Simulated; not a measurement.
# C2H4NOSi radical: a spread of methods and bases

How do the results and run time of C2H4NOSi radical respond when the settings are drawn wide?

Method: the settings change from run to run; program: unnamed code, Gaussian basis.

**1. The geometry**

The structure was relaxed beforehand with PBE0-D4 in a triple-zeta def2 set.

SMILES `CO[SiH]C#N`, 9 atoms, charge 0, spin multiplicity 2.

Atoms are counted from 1 here; the program's logs count them from 0.

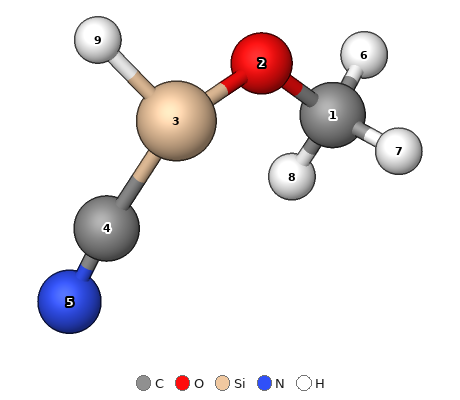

The structure; carbon grey, oxygen red, silicon light orange, nitrogen blue, hydrogen white; atoms are numbered from 1 in the order of the file.

**2. SVWN5/aug-pcseg-2**

File in.yaml:

```yaml
crystal:
  periodic: [false, false, false]
  atoms:
    - {symbol: C, position_ang: [-1.064228, 0.451114, -0.837282]}
    - {symbol: O, position_ang: [-0.466840, 0.838533, 0.386085]}
    - {symbol: Si, position_ang: [1.048447, 0.496162, 0.873145]}
    - {symbol: C, position_ang: [1.426027, -1.277529, 0.508904]}
    - {symbol: N, position_ang: [1.716876, -2.345614, 0.180632]}
    - {symbol: H, position_ang: [-2.136822, 0.624009, -0.750722]}
    - {symbol: H, position_ang: [-0.673972, 1.050215, -1.664344]}
    - {symbol: H, position_ang: [-0.888747, -0.607944, -1.047441]}
    - {symbol: H, position_ang: [1.127757, 0.724755, 2.334025]}
basis:
  gaussian: {orbitals: aug-pcseg-2}
magnetization: {spin_polarized: true, initial_magnetization: 1}
hamiltonian: {xc: {name: SVWN5}}
```

The run is started by

```sh
$ dft run in.yaml --threads 2 --pin off --events-out ev --progress --plain --max-ram 20480MiB --backend cuda --devices 0, --max-vram 18GiB
```

The log of the run:

```text
Functional definition: SVWN5
  name "SVWN5"
  cite "Dirac, Proc. Camb. Phil. Soc. 26, 376 (1930) doi:10.1017/S0305004100016108"
  cite "Slater, Phys. Rev. 81, 385 (1951) doi:10.1103/PhysRev.81.385"
  cite "Vosko, Wilk & Nusair, Can. J. Phys. 58, 1200 (1980) doi:10.1139/p80-159"
  exchange = slater_x
  correlation = vwn5_c
1359 factors; their error is unknown
mean field evaluation 1: about -13460.9658 eV, gradient 6.1e1 eV
mean field evaluation 2: about -13315.2644 eV, gradient 1.6e2 eV
mean field evaluation 4: about -13474.6224 eV, gradient 2.8e1 eV
mean field evaluation 8: about -13477.7948 eV, gradient 5.4e-1 eV
mean field evaluation 16: about -13477.7328 eV, gradient 7.2e-4 eV
mean field -13477.73279928 eV, -495.2975448381 hartree, gradient 2.8e-5 eV, S^2 0.751299; 0 other end points of the search recorded, 0 dependent functions left out
reference -13477.73286536 eV, -495.2975472667 hartree; 23, 22 occupied and 303, 304 virtual orbitals, 1359 factors
Total energy: -13477.73286536 eV, -495.2975472667 hartree
```

It took 4.8 s on 1 × H100 (card shared with other runs) with 2 threads of AMD EPYC 7R13, shared host; peak host memory 0.87 GiB.

⟨S²⟩ 0.751.

**3. BCCD(T)/aug-cc-pVDZ**

Set apart from the defaults: charge +1, multiplicity 1.

Edit in.yaml of step 2 so:

```diff
@@ -13,4 +13,5 @@
 basis:
-  gaussian: {orbitals: aug-pcseg-2}
-magnetization: {spin_polarized: true, initial_magnetization: 1}
-hamiltonian: {xc: {name: SVWN5}}
+  gaussian: {orbitals: aug-cc-pVDZ}
+total_charge: 1
+hamiltonian: {xc: {name: HF}}
+correlation: {method: bccd_t}
```

Same command.

The log of the run, shortened:

```text
Functional definition: HF
  name "HF"
  cite "Fock, Z. Phys. 61, 126 (1930) doi:10.1007/BF01340294"
  parent pbe
[...]
1543 factors; integrals over basis functions are off by at most 8.0e-4 eV
[...]
mean field -13496.90608928 eV, -496.0021502496 hartree, gradient 2.2e-6 eV, S^2 0.000000; 0 other end points of the search recorded, 0 dependent functions left out; unrestricted orbitals would lower it
9 core orbitals not correlated: weight in the atoms' cores, before any rotation towards them, 1.000 or more for the frozen orbitals, at most 0.000 for the correlated occupied ones
reference -13496.90608928 eV, -496.0021502496 hartree; 13, 13 occupied and 133, 133 virtual orbitals, 1543 factors
second order -19.55419874 eV of doubles, -0.00000000 eV of singles
cycle   1  -19.46642288 eV  change    8.8e-2 eV  update   1.4e-1
[...]
cycle  14  -20.30569885 eV  change   -2.4e-5 eV  update   1.1e-5
perturbative correction -0.93967056 eV, -0.0345322562 hartree
Total energy: -13518.15145869 eV, -496.7829031748 hartree
```

Wall time 4.5 s (1 × H100 (card shared with other runs) with 2 threads of AMD EPYC 7R13, shared host); peak host memory 0.8 GiB.

**4. BHLYP/cc-pVTZ-DK**

Options: charge +1, multiplicity 1, D4 dispersion, the search for lower states set to full.

Edit in.yaml of step 3 so:

```diff
@@ -13,5 +13,6 @@
 basis:
-  gaussian: {orbitals: aug-cc-pVDZ}
+  gaussian: {orbitals: cc-pVTZ-DK}
 total_charge: 1
-hamiltonian: {xc: {name: HF}}
-correlation: {method: bccd_t}
+hamiltonian: {xc: {name: BHLYP}, dispersion: d4}
+scf: {lower_state_search: full}
+output: {forces: true}
```

The run is started by

```sh
$ dft run in.yaml --threads 2 --pin off --events-out ev --progress --plain --max-ram 20480MiB --backend cpu
```

The log of the run, shortened:

```text
Functional definition: BHLYP
  name "BHLYP"
  cite "Becke, J. Chem. Phys. 98, 1372 (1993) doi:10.1063/1.464304"
  cite "Becke, Phys. Rev. A 38, 3098 (1988) doi:10.1103/PhysRevA.38.3098"
  cite "Lee, Yang & Parr, Phys. Rev. B 37, 785 (1988) doi:10.1103/PhysRevB.37.785"
[...]
1332 factors; their error is unknown
[...]
mean field -13562.73785091 eV, -498.4214228672 hartree, gradient 3.8e-5 eV, S^2 0.000000; 0 other end points of the search recorded, 0 dependent functions left out
[...]
reference -13562.73801269 eV, -498.4214288124 hartree; 22, 22 occupied and 188, 188 virtual orbitals, 1332 factors
Total energy: -13562.94066733 eV, -498.4288762331 hartree
Relativity: scalar
Atom 0 at    -1.064228     0.451114    -0.837282 Å, force    -0.889824    -0.494786    -1.307271 eV/Å
Atom 1 at    -0.466840     0.838533     0.386085 Å, force     3.150326     0.377506     0.300361 eV/Å
Atom 2 at     1.048447     0.496162     0.873145 Å, force    -3.784982    -2.444933     1.405469 eV/Å
Atom 3 at     1.426027    -1.277529     0.508904 Å, force     1.013823     0.043784    -1.116059 eV/Å
Atom 4 at     1.716876    -2.345614     0.180632 Å, force    -0.486958     1.375025     0.574342 eV/Å
Atom 5 at    -2.136822     0.624009    -0.750722 Å, force     0.418865     0.022146     0.091227 eV/Å
Atom 6 at    -0.673972     1.050215    -1.664344 Å, force    -0.178713    -0.108492     0.415253 eV/Å
Atom 7 at    -0.888747    -0.607944    -1.047441 Å, force    -0.003397     0.389930     0.192259 eV/Å
Atom 8 at     1.127757     0.724755     2.334025 Å, force     0.760861     0.839821    -0.555582 eV/Å
Dipole moment:     0.238392     0.926910     0.095836 e Å
```

It took 4.4 s on 2 threads of AMD EPYC 7R13, shared host; peak memory 0.56 GiB.

Largest force 4.720 eV/Å.

**5. wB97/def2-TZVPP**

Options: multiplicity 4, density fitting with cc-pVTZ-jkfit, the search for lower states set to light.

Edit in.yaml of step 4 so:

```diff
@@ -13,6 +13,6 @@
 basis:
-  gaussian: {orbitals: cc-pVTZ-DK}
-total_charge: 1
-hamiltonian: {xc: {name: BHLYP}, dispersion: d4}
-scf: {lower_state_search: full}
+  gaussian: {orbitals: def2-TZVPP, fitting: {mean_field: cc-pVTZ-jkfit}}
+magnetization: {spin_polarized: true, initial_magnetization: 3}
+hamiltonian: {xc: {name: wB97}}
+scf: {lower_state_search: light}
 output: {forces: true}
```

The command is unchanged.

The log of the run, shortened:

```text
Functional definition: wB97
  name "wB97"
  cite "Chai & Head-Gordon, J. Chem. Phys. 128, 084106 (2008) doi:10.1063/1.2834918"
  cite "Becke, J. Chem. Phys. 107, 8554 (1997) doi:10.1063/1.475007"
[...]
  # The coefficients of nought are those of the uniform gas.
[...]
      + integral(e_c_pw_opposite_spin*poly(b97_u_opposite, 1, cos1, cos2, cos3, cos4))
557 factors; integrals over basis functions are off by at most 9.9e-1 eV
557 factors; integrals over basis functions are off by at most 1.5e-5 eV
[...]
mean field -13547.94294814 eV, -497.8777202184 hartree, gradient 7.0e-6 eV, S^2 3.760233; 6 other end points of the search recorded, 0 dependent functions left out
[...]
reference -13547.94294013 eV, -497.8777199243 hartree; 24, 21 occupied and 198, 201 virtual orbitals, 557 factors
Total energy: -13547.94294013 eV, -497.8777199243 hartree
Atom 0 at    -1.064228     0.451114    -0.837282 Å, force    -0.061888     0.076731    -0.042420 eV/Å
Atom 1 at    -0.466840     0.838533     0.386085 Å, force    -0.462081     0.457388     0.111533 eV/Å
Atom 2 at     1.048447     0.496162     0.873145 Å, force     0.509085    -1.299270    -0.166426 eV/Å
Atom 3 at     1.426027    -1.277529     0.508904 Å, force    -3.327597    13.748851     4.113907 eV/Å
Atom 4 at     1.716876    -2.345614     0.180632 Å, force     3.480625   -13.040496    -3.969535 eV/Å
Atom 5 at    -2.136822     0.624009    -0.750722 Å, force    -0.018060    -0.014194    -0.022293 eV/Å
Atom 6 at    -0.673972     1.050215    -1.664344 Å, force    -0.002429    -0.014790    -0.010760 eV/Å
Atom 7 at    -0.888747    -0.607944    -1.047441 Å, force     0.027241    -0.045499     0.002451 eV/Å
Atom 8 at     1.127757     0.724755     2.334025 Å, force    -0.144896     0.131279    -0.016456 eV/Å
Dipole moment:    -0.192783     0.294916    -0.130824 e Å
```

It took 33 s on 2 threads of AMD EPYC 7R13, shared host; peak memory 0.7 GiB.

Largest force 14.732 eV/Å, dipole 1.81 D, ⟨S²⟩ 3.760.

**6. B97/cc-pVDZ**

Options: restricted open-shell orbitals, atoms shaken by 0.08 Å.

File in.yaml:

```yaml
crystal:
  periodic: [false, false, false]
  atoms:
    - {symbol: C, position_ang: [-1.120757, 0.367918, -0.716114]}
    - {symbol: O, position_ang: [-0.440153, 0.789106, 0.414019]}
    - {symbol: Si, position_ang: [1.066027, 0.515087, 0.943564]}
    - {symbol: C, position_ang: [1.388535, -1.384735, 0.431227]}
    - {symbol: N, position_ang: [1.719341, -2.401555, 0.103284]}
    - {symbol: H, position_ang: [-2.149702, 0.600828, -0.683223]}
    - {symbol: H, position_ang: [-0.592229, 1.171491, -1.632684]}
    - {symbol: H, position_ang: [-0.969046, -0.636792, -0.922401]}
    - {symbol: H, position_ang: [1.004067, 0.599025, 2.458464]}
basis:
  gaussian: {orbitals: cc-pVDZ}
magnetization: {spin_polarized: false, initial_magnetization: 1}
hamiltonian: {xc: {name: B97}}
output: {forces: true}
```

Launched as before.

The log of the run, shortened:

```text
Functional definition: B97
  name "B97"
  cite "Becke, J. Chem. Phys. 107, 8554 (1997) doi:10.1063/1.475007"
[...]
      + integral(e_c_pw_opposite_spin*poly(b97_u_opposite, cos0, cos1, cos2))
884 factors; integrals over basis functions are off by at most 1.2e-3 eV
[...]
mean field -13548.64467471 eV, -497.9035081943 hartree, gradient 7.1e-5 eV, S^2 0.750000; 0 other end points of the search recorded, 0 dependent functions left out
[...]
reference -13548.64469788 eV, -497.9035090460 hartree; 23, 22 occupied and 71, 72 virtual orbitals, 884 factors
Total energy: -13548.64469788 eV, -497.9035090460 hartree
Atom 0 at    -1.120757     0.367918    -0.716114 Å, force     2.937304     4.774870    -3.000548 eV/Å
Atom 1 at    -0.440153     0.789106     0.414019 Å, force    -1.684696     0.575737     1.002854 eV/Å
Atom 2 at     1.066027     0.515087     0.943564 Å, force     1.474620    -1.950608     0.409646 eV/Å
Atom 3 at     1.388535    -1.384735     0.431227 Å, force    -1.873321     7.815410     2.583970 eV/Å
Atom 4 at     1.719341    -2.401555     0.103284 Å, force     1.964357    -6.490090    -2.114412 eV/Å
Atom 5 at    -2.149702     0.600828    -0.683223 Å, force    -1.608670     0.501522     0.362105 eV/Å
Atom 6 at    -0.592229     1.171491    -1.632684 Å, force    -1.867761    -2.742713     1.835992 eV/Å
Atom 7 at    -0.969046    -0.636792    -0.922401 Å, force     0.548702    -2.477292    -0.778512 eV/Å
Atom 8 at     1.004067     0.599025     2.458464 Å, force     0.109466    -0.006836    -0.301096 eV/Å
Dipole moment:    -0.304774     0.621682     0.005822 e Å
```

Run time: 6 s. Hardware: 2 threads of AMD EPYC 7R13, shared host; peak memory 0.36 GiB.

Largest force 8.442 eV/Å, dipole 3.33 D.

(Part 1 of 2 ends here.)
